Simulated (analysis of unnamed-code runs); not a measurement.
# Configuration coordinates: Sr_i in SrAl₂S₄

A Sr interstitial, placed in a void with 6 neighbours (Sr_i) in SrAl₂S₄ (Cccm), in a supercell of 56 atoms, PBEsol. The upper curve is the defect before it captures an electron that waits at the conduction-band edge, the lower one after the capture. Points are runs on the straight line between the two relaxed structures, lines harmonic fits. The two panels have one scale, with a break between them.

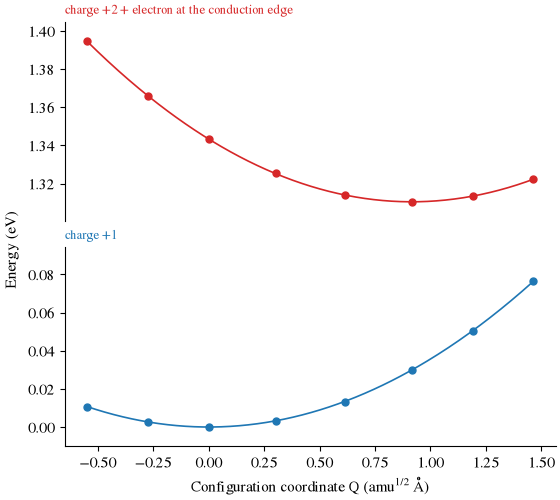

The two minima lie 0.92 amu¹ᐟ² Å apart, and the upper one is 1.31 eV higher. That 1.31 eV is the energy set free when the electron is captured; PBEsol makes gaps too small as a rule, so the true one is probably larger. The fitted curves don't cross, so no thermal barrier can be read off; the rate hangs on how far the vibrational states of the two overlap. The curvatures amount to vibrations of 17 meV below and 18 meV above; with the relaxation energies of 0.03 and 0.03 eV this gives Huang–Rhys factors of 1.7 and 1.8. Whether SrAl₂S₄ takes this structure at room conditions isn't tested here. One effective coordinate stands for all vibrations here.

Values given without a source come from calculations.

Wall times in the study that this comes from, which may hold more runs than are used here, all on 4 threads of Arm Neoverse V2, shared host:

| run | level | formula | atoms | charge | k-mesh | cutoff | runs | wall time |
| --- | --- | --- | --- | --- | --- | --- | --- | --- |
| relaxation of atoms | PBEsol, spin-polarised | Sr9Al16S32 | 57 | +1 | 1×1×1 | 420 eV | 1 | 79 s |
| relaxation of atoms | PBEsol | Sr9Al16S32 | 57 | +2 | 1×1×1 | 420 eV | 1 | 34 s |
| write-host-input (post-processing) | PBEsol | SrAl2S4 | 14 | 0 | – | – | 2 | 0.49 to 0.62 s each |
| relaxation of atoms | PBEsol | SrAl2S4 | 28 | 0 | 1×1×2 | 420 eV | 1 | 6.5 s |
| SCF and fields at the nuclei, from a saved state | PBEsol, spin-polarised | Sr9Al16S32 | 57 | +1 | 1×1×1 | 420 eV | 1 | 18 s |
| SCF, from a saved state | PBEsol | Sr9Al16S32 | 57 | 0 | 1×1×1 | 420 eV | 2 | 9.4 to 9.6 s each |
| SCF, from a saved state | PBEsol | Sr9Al16S32 | 57 | +2 | 1×1×1 | 420 eV | 9 | 4.5 to 8.9 s each |
| SCF | PBEsol | SrAl2S4 | 28 | 0 | 1×1×2 | 420 eV | 1 | 4.4 s |
| SCF and bands | PBEsol | SrAl2S4 | 14 | 0 | 6×6×3 | 420 eV | 1 | 49 s |
| place-levels (post-processing) | PBEsol | Sr9Al16S32 | 57 | 0 | – | – | 1 | 0.23 s |
| SCF, from a saved state | PBEsol, spin-polarised | Sr9Al16S32 | 57 | +1 | 1×1×1 | 420 eV | 8 | 8.6 to 19 s each |

Each time is that of one step. Some steps read the files of earlier runs, which need not all be listed here.
